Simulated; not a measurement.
# Al3Cu: scans of the energy surface

This session takes Al3Cu and sets out to break the symmetry and see whether a relaxation comes back.

Computed with an electronic-structure code (DFT PBEsol, scalar-relativistic, plane waves, PAW, unless a step's input says otherwise).

1 further run of the same task is left out (set aside as unsound or not needed).

## (1) The structure to begin with

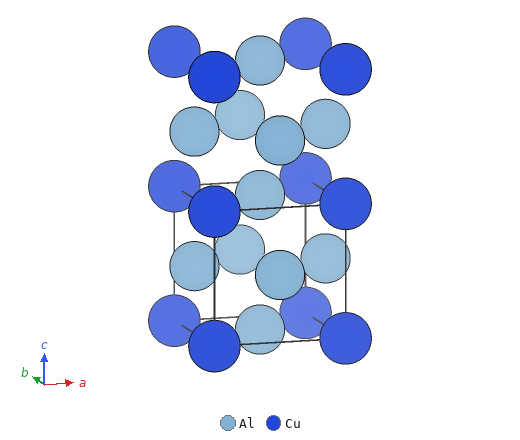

The starting structure, seen slightly off an axis (aluminium light blue, copper blue). 1×1×2 cells are drawn. Atoms on the faces are drawn again on the opposite ones.

Coordinates:

```cif
data_structure
_symmetry_space_group_name_H-M 'Pm-3m'
_symmetry_Int_Tables_number 221
_cell_length_a 3.8924
_cell_length_b 3.8924
_cell_length_c 3.8924
_cell_angle_alpha 90.000
_cell_angle_beta 90.000
_cell_angle_gamma 90.000
_cell_volume 58.97
loop_
_atom_site_label
_atom_site_type_symbol
_atom_site_symmetry_multiplicity
_atom_site_Wyckoff_symbol
_atom_site_fract_x
_atom_site_fract_y
_atom_site_fract_z
_atom_site_occupancy
Al1 Al 3 c 0.00000 0.50000 0.50000 1
Cu1 Cu 1 a 0.00000 0.00000 0.00000 1
```

It goes back to an entry of the Materials Project, which need not be the stable form.

This cell was relaxed beforehand with the same method: volume 14.74 Å³/atom, gap on the mesh none (metal).

## (2) The undisturbed cell

input.yaml

```yaml
crystal:
  lattice:
    - [3.8923537778, 0.0, 0.0]
    - [0.0, 3.8923537778, 0.0]
    - [0.0, 0.0, 3.8923537778]
  atoms:
    - { symbol: Al, position: [0.0, 0.5, 0.5] }
    - { symbol: Al, position: [0.5, 0.0, 0.5] }
    - { symbol: Al, position: [0.5, 0.5, 0.0] }
    - { symbol: Cu, position: [0.0, 0.0, 0.0] }
basis:
  ecutwfc: 420
kpoints:
  mp_grid: { grid: [10, 10, 10] }
hamiltonian:
  xc: pbesol
scf:
  occupations: { method: gaussian, width: 0.15 }
output:
  forces: true
  stress: true
  eigenvalues: true
```

On the command line:

```sh
$ dft run input.yaml --threads 2 --pin off --max-ram 5120MiB --backend cpu --events-out ev --progress --plain --runs-dir out
```

Log:

```text
Warning: RAYON_NUM_THREADS=2 ignored (pool sized by the plan → 2); use --threads N
Engine: dft, x86_64-unknown-linux-gnu
Pseudopotentials: kind: paw
Pseudopotential: Al, paw, valence charge 3, recommended cutoff 420 eV (normal), Al.paw
Pseudopotential: Cu, paw, valence charge 19, recommended cutoff 420 eV (normal), Cu.paw
Functional definition: PBEsol
  exchange = pbesol_x
  correlation = pbesol_c
Crystal: 4 atoms, lattice volume = 58.971 Å³
Basis set: ecut = 420 eV, 1189 PW (Γ), exchange–correlation on 54×54×54 points (8 copies of the dense FFT grid, shifted against one another)
Bands: 18, of which v1, the nominal top of the filled ones, is band 14 counted from 1 (13 counted from 0)
Symmetry: 48 space group operations
Space group: Pm-3m (ITA 221), of the structure as read, at distance tolerance 3.9e-5 Å
k-points: 56 of 1000
Non-local potential: Al, projectors of the file, l = 0: 2, l = 1: 2, l = 2: 1
Non-local potential: Cu, projectors of the file, l = 0: 3, l = 1: 2, l = 2: 3, l = 3: 1
PAW form: soft (Blöchl's): semilocal exchange-correlation on the pseudo side does not see the compensation charge
PAW frozen core: Al, regenerated for the run's functional, and the local potential with it (the file was generated under x = pbe(κ = 0.804, μ = 0.2195149727645171), c = pbe(β = 0.06672455060314922))
PAW frozen core: Cu, regenerated for the run's functional, and the local potential with it (the file was generated under x = pbe(κ = 0.804, μ = 0.2195149727645171), c = pbe(β = 0.06672455060314922))
PAW one-centre angular grid: Al, 110 points (default); XC on 64 Gauss nodes
PAW one-centre angular grid: Cu, 590 points (default); XC on 64 Gauss nodes
Initial density: superposition of atomic densities (neutral atoms: chi_scale 0, normalization atom), corrected by the library's trained network
Initial wavefunctions: pseudopotential atomic-orbital guess
Functional: x = pbesol(κ = 0.804, μ = 0.12345679012345678), c = pbesol(β = 0.046)
SCF iter   1: F=—  HF=-8162.555965 eV  |F-HF|=—  |Δ(HF+E_count)|=         —  Δρ=4.73e-3  dr2=5.96e-3  ethr=1.77e-3  ⟨swp⟩=5.8  Hψ=5333  notcnv=0
preconditioner: auto → Kerker (q_TF=auto, 2.410 Å⁻¹)  [metal: Δε(μ)=0.115 eV  Ē_g=6.865 eV  σ=0.150 eV  W_gap=0.39  n_scr=18 (ndim 8)  ℏωp=21.6 eV  f_vac=0.000  D(μ)=1.03/eV (n_scr^D=6)]
SCF iter   2: F=—  HF=-8162.554163 eV  |F-HF|=—  |Δ(HF+E_count)|=   1.80e-3  Δρ=1.05e-3  dr2=1.36e-3  ethr=2.13e-5  ⟨swp⟩=2.6  Hψ=2233  notcnv=0
SCF iter   3: F=—  HF=-8162.553967 eV  |F-HF|=—  |Δ(HF+E_count)|=   1.97e-4  Δρ=7.41e-4  dr2=4.83e-4  ethr=4.87e-6  ⟨swp⟩=1.0  Hψ=1000  notcnv=0
SCF iter   4: F=—  HF=-8162.553832 eV  |F-HF|=—  |Δ(HF+E_count)|=   1.34e-4  Δρ=9.06e-5  dr2=8.84e-6  ethr=1.72e-6  ⟨swp⟩=2.1  Hψ=1518  notcnv=0
SCF iter   5: F=—  HF=-8162.553807 eV  |F-HF|=—  |Δ(HF+E_count)|=   2.57e-5  Δρ=1.70e-5  dr2=4.47e-7  ethr=3.16e-8  ⟨swp⟩=2.2  Hψ=1502  notcnv=0
SCF iter   6: F=-8162.553806 eV  HF=-8162.553806 eV  |F-HF|=5.05e-9  |Δ(HF+E_count)|=   9.06e-8  Δρ=3.20e-6  dr2=5.39e-9  ethr=3.57e-10  ⟨swp⟩=5.4  Hψ=4605  notcnv=0
SCF 1 converged in 6 iterations: F = -8162.553806 eV  dr2 = 5.39e-9
SCF converged after 6 iterations
Free energy (F): -8162.553806 eV
Harris-Foulkes:  -8162.553806 eV  (|F-HF|=5.05e-9)
Internal energy: -8162.542498 eV  (E = F + TS)
E sigma→0 (E₀):  -8162.548152 eV
Entropy (-TS):   -0.011309 eV (-2.827 meV/atom)
Fermi energy:    10.223276 eV
--- Per-component energies (eV) ---
  E_band       = -447.149502
  E_kinetic    = 370.621928
  E_local      = -6011.207079  (includes V_loc(G=0)·N_el)
  E_nonlocal   = 421.175465
  E_hartree    = 2717.404158
  E_xc         = -208.245335
  E_vxc        = -204.177578  (∫ρ·V_xc dr)
  E_paw        = -2989.541067  (= ΣΔE_a)
  E_vpaw       = -458.373674  (= ΣTr[D̂ρ^β])
  E_aug_tail   = 0.000262  (compensation charges beyond the density's cutoff)
  E_ewald      = -2463.014450
  E_core_change = 0.263619  (= ΣΔE_core)
  E_smearing   = -0.011309  (= −TS)
  E_closure    = -0.000000  (closes the sum)
  Σ components = -8162.553806   (vs F -8162.553806, Δ=0.00e0)
--- Forces (eV/Å), atoms counted from 1 ---
  atom   1  Al     0.00000000     0.00000000    -0.00000000
  atom   2  Al     0.00000000     0.00000000    -0.00000000
  atom   3  Al     0.00000000     0.00000000    -0.00000000
  atom   4  Cu     0.00000000    -0.00000000     0.00000000
  max |Σ_I F_I| component: 5.66e-30 eV/Å
--- Stress (GPa, compression-positive) ---
        0.004184       0.000000       0.000000
        0.000000       0.004184       0.000000
        0.000000       0.000000       0.004184
  P = ⅓ Tr σ = 0.0042 GPa (0.042 kbar)
--- Band table (eV; the first three rows and the last of 56) ---
  k-point 0: bands = ["-102.8499", "-60.3671", "-60.3671", "-60.3671", "-1.0813", "5.8685", "5.8685", "6.6144", "6.6144", "6.6144", "7.7721", "7.7721", "7.7721", "9.5865", "10.7335", "10.7335", "16.6857", "16.6857"]
  k-point 1: bands = ["-102.8499", "-60.3671", "-60.3671", "-60.3671", "-0.9832", "5.6604", "5.8906", "6.5501", "6.5501", "6.6177", "7.1513", "7.9256", "7.9256", "9.9366", "10.7893", "11.4547", "15.5047", "15.5047"]
  k-point 2: bands = ["-102.8498", "-60.3672", "-60.3671", "-60.3671", "-0.6899", "4.7792", "5.9491", "6.4223", "6.4223", "6.6264", "6.7394", "8.3232", "8.3232", "10.1978", "10.9624", "13.1941", "14.0339", "14.0339"]
  k-point 55: bands = ["-102.8498", "-60.3672", "-60.3672", "-60.3672", "4.8623", "4.8623", "4.8623", "5.1956", "6.1734", "6.1734", "6.1734", "6.8325", "6.8325", "7.6871", "8.3384", "8.3384", "8.3384", "22.3657"]
```

It took 1.3 s on 2 threads of Intel Xeon Platinum 8488C (Sapphire Rapids), shared host; peak memory 0.41 GiB.

The reference gives a free energy of -8162.5538 eV, pressure 0.00 GPa, largest force 0.000 eV/Å and gap on the mesh none (metal).

## (3) The disturbance

Atom 4 moved 1.20 Å. Displacements in the unstrained cell, with the mean shift removed:

```tsv
atom	ux (Å)	uy (Å)	uz (Å)
Al1	-0.130	-0.269	-0.026
Al2	-0.130	-0.269	-0.026
Al3	-0.130	-0.269	-0.026
Cu4	0.389	0.808	0.079
```

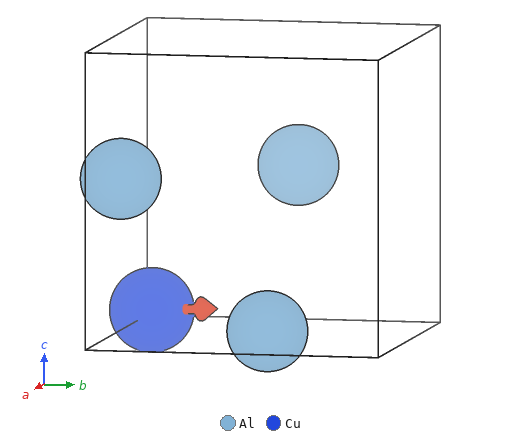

The displacements as arrows, enlarged. Each atom of the cell is drawn once.

## (4) Single point of the disturbed structure

input.yaml

```yaml
crystal:
  lattice:
    - [3.8923537778, 0.0, 0.0]
    - [0.0, 3.8923537778, 0.0]
    - [0.0, 0.0, 3.8923537778]
  atoms:
    - { symbol: Al, position: [-0.0332825652, 0.4308153073, 0.4932044619] }
    - { symbol: Al, position: [0.4667174348, -0.0691846927, 0.4932044619] }
    - { symbol: Al, position: [0.4667174348, 0.4308153073, -0.0067955381] }
    - { symbol: Cu, position: [0.0998476955, 0.2075540781, 0.0203866143] }
basis:
  ecutwfc: 420
kpoints:
  mp_grid: { grid: [10, 10, 10] }
hamiltonian:
  xc: pbesol
scf:
  occupations: { method: gaussian, width: 0.15 }
output:
  forces: true
  stress: true
  eigenvalues: true
```

On the command line:

```sh
$ dft run input.yaml --threads 2 --pin off --max-ram 5120MiB --backend cpu --events-out ev --progress --plain --runs-dir out
```

Log (excerpt; [...] marks lines left out):

```text
Warning: RAYON_NUM_THREADS=2 ignored (pool sized by the plan → 2); use --threads N
[...]
[... 4 set-up lines as earlier in the session ...]
[...]
Crystal: 4 atoms, lattice volume = 58.971 Å³
[...]
  atom   4  Cu   -12.34342783   -10.13730057    -0.82874348
[...]
--- Stress (GPa, compression-positive) ---
       55.754571      30.786653      -5.015458
       30.786655      29.232091       1.661605
       -5.015457       1.661606      22.264580
  P = ⅓ Tr σ = 35.7504 GPa (357.504 kbar)
--- Band table (eV; the first three rows and the last of 504) ---
  k-point 0: bands = ["-104.4884", "-62.3736", "-61.9567", "-61.7955", "-1.2400", "3.8427", "4.2061", "4.3758", "4.7797", "4.9154", "7.6570", "7.8637", "8.3968", "8.9925", "10.1011", "10.5485", "15.8659", "16.4066"]
[...]
```

It took 19 s on 2 threads of Intel Xeon Platinum 8488C (Sapphire Rapids), shared host; peak memory 0.84 GiB.

(Continued in part 2 of 3.)
